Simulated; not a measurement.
# AlH4 (doublet): PBE, r2SCAN, PBE0, B3LYP, wB97M-V, B2PLYP, RPA-PBE over vertical spin and charge gaps, cc-pVTZ

Aim: run AlH4 (doublet) with these functionals over vertical spin and charge gaps, and hold them against the top wave-function level at the same points.

The runs use an electronic-structure code, Gaussian basis; cc-pVTZ, all electrons in the functionals, frozen cores in the correlation of double hybrids and RPA.

To be run: PBE, r2SCAN, PBE0, B3LYP, wB97M-V, B2PLYP, RPA-PBE, at charge 0, doublet; charge 0, quartet; charge 1, singlet; charge 1, triplet.

10 further runs of the same task are left out: 6 for a known fault of the program, 4 set aside as unsound or not needed.

## (1) The system

The geometry is a PBE0/def2-TZVP stationary point (not a proven minimum).

5 atoms, charge 0, spin multiplicity 2.

Atoms are counted from 1 here; the program's logs count them from 0.

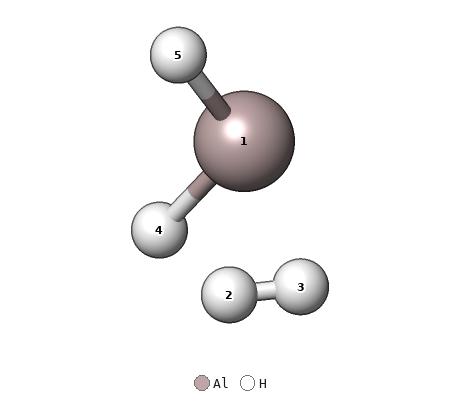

The geometry (aluminium light grey, hydrogen white); atoms are numbered from 1 in the order of the file.

No dispersion term is added; wB97M-V holds VV10 nonlocal correlation. B3LYP takes the VWN-RPA correlation.

The geometry shown and the zero of energy belong to the point charge 0, doublet. The yardstick, UCCSDT(Q), and other wave-function levels (R restricted, U unrestricted, valence and pair active spaces) come from earlier runs.

## (2) PBE, charge 0, doublet

Contents of in.yaml:

```yaml
crystal:
  periodic: [false, false, false]
  atoms:
    - {symbol: Al, position_ang: [-0.059867, 0.000147, -0.132768]}
    - {symbol: H, position_ang: [0.448722, 0.001802, 1.985772]}
    - {symbol: H, position_ang: [-0.317066, -0.008906, 1.956389]}
    - {symbol: H, position_ang: [0.733301, 1.383310, -0.188797]}
    - {symbol: H, position_ang: [0.737612, -1.380129, -0.199290]}
basis:
  gaussian: {orbitals: cc-pVTZ}
magnetization: {spin_polarized: true, initial_magnetization: 1}
hamiltonian: {xc: {name: PBE}}
output: {orbitals: {seedname: orbitals}}
```

The run is started by

```bash
$ dft run in.yaml --threads 2 --pin off --events-out ev --progress --plain --max-ram 16896MiB --backend cuda --devices 0, --max-vram 18GiB
```

Output:

```text
Functional definition: PBE
  name "PBE"
  cite "Perdew, Burke & Ernzerhof, Phys. Rev. Lett. 77, 3865 (1996) doi:10.1103/PhysRevLett.77.3865"
  parent pbe
  parameter kappa = 0.804
  parameter beta = 0.06672455060314922
  exchange = pbe_x(kappa = kappa, mu = beta*pi^2/3)
  correlation = pbe_c(beta = beta)
513 factors; their error is unknown
mean field evaluation 1: about -6654.4969 eV, gradient 1.2e1 eV
mean field evaluation 2: about -6655.0572 eV, gradient 8.1e0 eV
mean field evaluation 4: about -6655.7123 eV, gradient 2.0e-1 eV
mean field evaluation 8: about -6655.7050 eV, gradient 1.3e-1 eV
mean field -6655.70505314 eV, -244.5926493041 hartree, gradient 3.7e-5 eV, S^2 0.751500; 0 other end points of the search recorded, 0 dependent functions left out
reference -6655.70509652 eV, -244.5926508982 hartree; 9, 8 occupied and 81, 82 virtual orbitals, 513 factors
Total energy: -6655.70509652 eV, -244.5926508982 hartree
```

It took 1.9 s on 1 × H100 (card shared with other runs) with 2 threads of AMD EPYC 7R13, shared host; peak host memory 0.8 GiB.

From the report: ⟨S²⟩ of the determinant 0.752 (pure doublet: 0.75).

## (3) PBE, charge 0, quartet

in.yaml, as its differences from that of step 2:

```diff
@@ -10,3 +10,3 @@
   gaussian: {orbitals: cc-pVTZ}
-magnetization: {spin_polarized: true, initial_magnetization: 1}
+magnetization: {spin_polarized: true, initial_magnetization: 3}
 hamiltonian: {xc: {name: PBE}}
```

The command is unchanged.

Output, shortened:

```text
Functional definition: PBE
  name "PBE"
  cite "Perdew, Burke & Ernzerhof, Phys. Rev. Lett. 77, 3865 (1996) doi:10.1103/PhysRevLett.77.3865"
  parent pbe
[...]
513 factors; their error is unknown
[...]
mean field -6650.32644873 eV, -244.3949892378 hartree, gradient 1.2e-5 eV, S^2 3.755515; 1 other end points of the search recorded, 0 dependent functions left out
reference -6650.32649476 eV, -244.3949909291 hartree; 10, 7 occupied and 80, 83 virtual orbitals, 513 factors
Total energy: -6650.32649476 eV, -244.3949909291 hartree
```

Wall time 2.6 s (1 × H100 (card shared with other runs) with 2 threads of AMD EPYC 7R13, shared host); peak host memory 0.8 GiB.

From the report: ⟨S²⟩ of the determinant 3.756 (pure quartet: 3.75).

From charge 0, doublet: +519.0 kJ/mol.

## (4) PBE, charge 1, singlet

in.yaml, as its differences from that of step 3:

```diff
@@ -10,3 +10,3 @@
   gaussian: {orbitals: cc-pVTZ}
-magnetization: {spin_polarized: true, initial_magnetization: 3}
+total_charge: 1
 hamiltonian: {xc: {name: PBE}}
```

The run is started by

```bash
$ dft run in.yaml --threads 1 --pin off --events-out ev --progress --plain --max-ram 2816MiB --backend cpu
```

Output, shortened:

```text
Functional definition: PBE
  name "PBE"
  cite "Perdew, Burke & Ernzerhof, Phys. Rev. Lett. 77, 3865 (1996) doi:10.1103/PhysRevLett.77.3865"
  parent pbe
[...]
513 factors; their error is unknown
[...]
mean field -6648.00067555 eV, -244.3095186497 hartree, gradient 8.3e-5 eV, S^2 0.000000; 0 other end points of the search recorded, 0 dependent functions left out
reference -6648.00071507 eV, -244.3095201021 hartree; 8, 8 occupied and 82, 82 virtual orbitals, 513 factors
Total energy: -6648.00071507 eV, -244.3095201021 hartree
```

It took 0.48 s on 1 thread of AMD EPYC 7R13, shared host.

From charge 0, doublet: +743.4 kJ/mol.

## (5) PBE, charge 1, triplet

in.yaml, as its differences from that of step 4:

```diff
@@ -11,2 +11,3 @@
 total_charge: 1
+magnetization: {spin_polarized: true, initial_magnetization: 2}
 hamiltonian: {xc: {name: PBE}}
```

The run is started by

```bash
$ dft run in.yaml --threads 2 --pin off --events-out ev --progress --plain --max-ram 16896MiB --backend cuda --devices 0, --max-vram 18GiB
```

Output, shortened:

```text
Functional definition: PBE
  name "PBE"
  cite "Perdew, Burke & Ernzerhof, Phys. Rev. Lett. 77, 3865 (1996) doi:10.1103/PhysRevLett.77.3865"
  parent pbe
[...]
513 factors; their error is unknown
[...]
mean field -6645.09290911 eV, -244.2026602039 hartree, gradient 4.2e-5 eV, S^2 2.009030; 0 other end points of the search recorded, 0 dependent functions left out
reference -6645.09295322 eV, -244.2026618250 hartree; 9, 7 occupied and 81, 83 virtual orbitals, 513 factors
Total energy: -6645.09295322 eV, -244.2026618250 hartree
```

Wall time 2.1 s (1 × H100 (card shared with other runs) with 2 threads of AMD EPYC 7R13, shared host); peak host memory 0.81 GiB.

From the report: ⟨S²⟩ of the determinant 2.009 (pure triplet: 2.00).

From charge 0, doublet: +1023.9 kJ/mol.

## (6) r2SCAN, charge 0, doublet

in.yaml, as its differences from that of step 5:

```diff
@@ -10,5 +10,4 @@
   gaussian: {orbitals: cc-pVTZ}
-total_charge: 1
-magnetization: {spin_polarized: true, initial_magnetization: 2}
-hamiltonian: {xc: {name: PBE}}
-output: {orbitals: {seedname: orbitals}}
+magnetization: {spin_polarized: true, initial_magnetization: 1}
+hamiltonian: {xc: {name: r2SCAN}}
+output: {forces: true}
```

Launched as before.

Output:

```text
Functional definition: r2SCAN
  name "r2SCAN"
  cite "Furness, Kaplan, Ning, Perdew & Sun, J. Phys. Chem. Lett. 11, 8208 (2020) doi:10.1021/acs.jpclett.0c02405"
  cite "Furness, Kaplan, Ning, Perdew & Sun, J. Phys. Chem. Lett. 11, 9248 (2020) doi:10.1021/acs.jpclett.0c03077"
  parent r2scan
  parameter k0 = 0.174
  parameter k1 = 0.065
  parameter a1 = 4.9479
  exchange = r2scan_x(k0 = k0, k1 = k1, a1 = a1)
  correlation = r2scan_c
513 factors; their error is unknown
mean field evaluation 1: about -6658.1450 eV, gradient 9.7e0 eV
mean field evaluation 2: about -6658.6994 eV, gradient 5.3e0 eV
mean field evaluation 4: about -6658.9816 eV, gradient 1.5e-1 eV
mean field evaluation 8: about -6658.9744 eV, gradient 1.3e-2 eV
mean field -6658.97435907 eV, -244.7127940807 hartree, gradient 6.1e-5 eV, S^2 0.752796; 0 other end points of the search recorded, 0 dependent functions left out
the calculation of the forces begins
reference -6658.97437545 eV, -244.7127946827 hartree; 9, 8 occupied and 81, 82 virtual orbitals, 513 factors
Total energy: -6658.97437545 eV, -244.7127946827 hartree
Atom 0 at    -0.059867     0.000147    -0.132768 Å, force    -0.007138    -0.000350     0.066206 eV/Å
Atom 1 at     0.448722     0.001802     1.985772 Å, force    -0.054782    -0.001696     0.008580 eV/Å
Atom 2 at    -0.317066    -0.008906     1.956389 Å, force     0.049301     0.001275    -0.039222 eV/Å
Atom 3 at     0.733301     1.383310    -0.188797 Å, force     0.006276     0.008399    -0.018220 eV/Å
Atom 4 at     0.737612    -1.380129    -0.199290 Å, force     0.006343    -0.007627    -0.017344 eV/Å
Dipole moment:    -0.091948    -0.000501     0.206375 e Å
```

Run time: 2.2 s. Hardware: 1 × H100 (card shared with other runs) with 2 threads of AMD EPYC 7R13, shared host; peak host memory 0.82 GiB.

From the report: ⟨S²⟩ of the determinant 0.753 (pure doublet: 0.75).

## (7) r2SCAN, charge 0, quartet

in.yaml, as its differences from that of step 6:

```diff
@@ -10,4 +10,3 @@
   gaussian: {orbitals: cc-pVTZ}
-magnetization: {spin_polarized: true, initial_magnetization: 1}
+magnetization: {spin_polarized: true, initial_magnetization: 3}
 hamiltonian: {xc: {name: r2SCAN}}
-output: {forces: true}
```

The command is unchanged.

Output, shortened:

```text
Functional definition: r2SCAN
  name "r2SCAN"
  cite "Furness, Kaplan, Ning, Perdew & Sun, J. Phys. Chem. Lett. 11, 8208 (2020) doi:10.1021/acs.jpclett.0c02405"
  cite "Furness, Kaplan, Ning, Perdew & Sun, J. Phys. Chem. Lett. 11, 9248 (2020) doi:10.1021/acs.jpclett.0c03077"
  parent r2scan
[...]
513 factors; their error is unknown
[...]
mean field -6653.54769728 eV, -244.5133679384 hartree, gradient 6.2e-5 eV, S^2 3.762872; 2 other end points of the search recorded, 0 dependent functions left out
reference -6653.54771457 eV, -244.5133685739 hartree; 10, 7 occupied and 80, 83 virtual orbitals, 513 factors
Total energy: -6653.54771457 eV, -244.5133685739 hartree
```

Wall time 3 s (1 × H100 (card shared with other runs) with 2 threads of AMD EPYC 7R13, shared host); peak host memory 0.83 GiB.

From the report: ⟨S²⟩ of the determinant 3.763 (pure quartet: 3.75).

From charge 0, doublet: +523.6 kJ/mol.

## (8) r2SCAN, charge 1, singlet

in.yaml, as its differences from that of step 7:

```diff
@@ -10,3 +10,3 @@
   gaussian: {orbitals: cc-pVTZ}
-magnetization: {spin_polarized: true, initial_magnetization: 3}
+total_charge: 1
 hamiltonian: {xc: {name: r2SCAN}}
```

The run is started by

```bash
$ dft run in.yaml --threads 1 --pin off --events-out ev --progress --plain --max-ram 2816MiB --backend cpu
```

Output, shortened:

```text
Functional definition: r2SCAN
  name "r2SCAN"
  cite "Furness, Kaplan, Ning, Perdew & Sun, J. Phys. Chem. Lett. 11, 8208 (2020) doi:10.1021/acs.jpclett.0c02405"
  cite "Furness, Kaplan, Ning, Perdew & Sun, J. Phys. Chem. Lett. 11, 9248 (2020) doi:10.1021/acs.jpclett.0c03077"
  parent r2scan
[...]
513 factors; their error is unknown
[...]
mean field -6651.14262961 eV, -244.4249833318 hartree, gradient 4.4e-6 eV, S^2 0.000000; 0 other end points of the search recorded, 0 dependent functions left out
reference -6651.14264257 eV, -244.4249838080 hartree; 8, 8 occupied and 82, 82 virtual orbitals, 513 factors
Total energy: -6651.14264257 eV, -244.4249838080 hartree
```

Wall time 1.2 s (1 thread of AMD EPYC 7R13, shared host).

From charge 0, doublet: +755.6 kJ/mol.

## (9) r2SCAN, charge 1, triplet

in.yaml, as its differences from that of step 8:

```diff
@@ -11,2 +11,3 @@
 total_charge: 1
+magnetization: {spin_polarized: true, initial_magnetization: 2}
 hamiltonian: {xc: {name: r2SCAN}}
```

The run is started by

```bash
$ dft run in.yaml --threads 2 --pin off --events-out ev --progress --plain --max-ram 16896MiB --backend cuda --devices 0, --max-vram 18GiB
```

Output, shortened:

```text
Functional definition: r2SCAN
  name "r2SCAN"
  cite "Furness, Kaplan, Ning, Perdew & Sun, J. Phys. Chem. Lett. 11, 8208 (2020) doi:10.1021/acs.jpclett.0c02405"
  cite "Furness, Kaplan, Ning, Perdew & Sun, J. Phys. Chem. Lett. 11, 9248 (2020) doi:10.1021/acs.jpclett.0c03077"
  parent r2scan
[...]
513 factors; their error is unknown
[...]
mean field -6648.31577740 eV, -244.3210984292 hartree, gradient 4.3e-5 eV, S^2 2.020752; 0 other end points of the search recorded, 0 dependent functions left out
reference -6648.31579398 eV, -244.3210990385 hartree; 9, 7 occupied and 81, 83 virtual orbitals, 513 factors
Total energy: -6648.31579398 eV, -244.3210990385 hartree
```

It took 2.6 s on 1 × H100 (card shared with other runs) with 2 threads of AMD EPYC 7R13, shared host; peak host memory 0.83 GiB.

From the report: ⟨S²⟩ of the determinant 2.021 (pure triplet: 2.00).

From charge 0, doublet: +1028.4 kJ/mol.

## (10) PBE0, charge 0, doublet

in.yaml, as its differences from that of step 9:

```diff
@@ -10,4 +10,4 @@
   gaussian: {orbitals: cc-pVTZ}
-total_charge: 1
-magnetization: {spin_polarized: true, initial_magnetization: 2}
-hamiltonian: {xc: {name: r2SCAN}}
+magnetization: {spin_polarized: true, initial_magnetization: 1}
+hamiltonian: {xc: {name: PBE0}}
+output: {forces: true, orbitals: {seedname: orbitals}}
```

The command is unchanged.

Output, shortened:

```text
Functional definition: PBE0
  name "PBE0"
  cite "Adamo & Barone, J. Chem. Phys. 110, 6158 (1999) doi:10.1063/1.478522"
  cite "Perdew, Burke & Ernzerhof, Phys. Rev. Lett. 77, 3865 (1996) doi:10.1103/PhysRevLett.77.3865"
  parent pbe
[...]
525 factors; their error is unknown
[...]
mean field -6656.48592604 eV, -244.6213458538 hartree, gradient 8.6e-5 eV, S^2 0.751719; 0 other end points of the search recorded, 0 dependent functions left out
[...]
Atom 1 at     0.448722     0.001802     1.985772 Å, force    -0.014464    -0.000981    -0.000321 eV/Å
Atom 2 at    -0.317066    -0.008906     1.956389 Å, force     0.013752     0.000346     0.006706 eV/Å
Atom 3 at     0.733301     1.383310    -0.188797 Å, force     0.015760     0.034632    -0.001587 eV/Å
Atom 4 at     0.737612    -1.380129    -0.199290 Å, force     0.015826    -0.033952    -0.000884 eV/Å
Dipole moment:    -0.081728    -0.000504     0.204503 e Å
```

Run time: 3 s. Hardware: 1 × H100 (card shared with other runs) with 2 threads of AMD EPYC 7R13, shared host; peak host memory 0.81 GiB.

From the report: ⟨S²⟩ of the determinant 0.752 (pure doublet: 0.75).

## (11) PBE0, charge 0, quartet

in.yaml, as its differences from that of step 10:

```diff
@@ -10,4 +10,4 @@
   gaussian: {orbitals: cc-pVTZ}
-magnetization: {spin_polarized: true, initial_magnetization: 1}
+magnetization: {spin_polarized: true, initial_magnetization: 3}
 hamiltonian: {xc: {name: PBE0}}
-output: {forces: true, orbitals: {seedname: orbitals}}
+output: {orbitals: {seedname: orbitals}}
```

Same command.

Output, shortened:

```text
Functional definition: PBE0
  name "PBE0"
  cite "Adamo & Barone, J. Chem. Phys. 110, 6158 (1999) doi:10.1063/1.478522"
  cite "Perdew, Burke & Ernzerhof, Phys. Rev. Lett. 77, 3865 (1996) doi:10.1103/PhysRevLett.77.3865"
  parent pbe
[...]
525 factors; their error is unknown
[...]
mean field -6650.94071019 eV, -244.4175629301 hartree, gradient 2.0e-5 eV, S^2 3.761706; 2 other end points of the search recorded, 0 dependent functions left out
reference -6650.94074462 eV, -244.4175641952 hartree; 10, 7 occupied and 80, 83 virtual orbitals, 525 factors
Total energy: -6650.94074462 eV, -244.4175641952 hartree
```

Wall time 1.7 s (1 × H100 (card shared with other runs) with 2 threads of AMD EPYC 7R13, shared host); peak host memory 0.81 GiB.

From the report: ⟨S²⟩ of the determinant 3.762 (pure quartet: 3.75).

From charge 0, doublet: +535.0 kJ/mol.

[end of part 1 of 3]
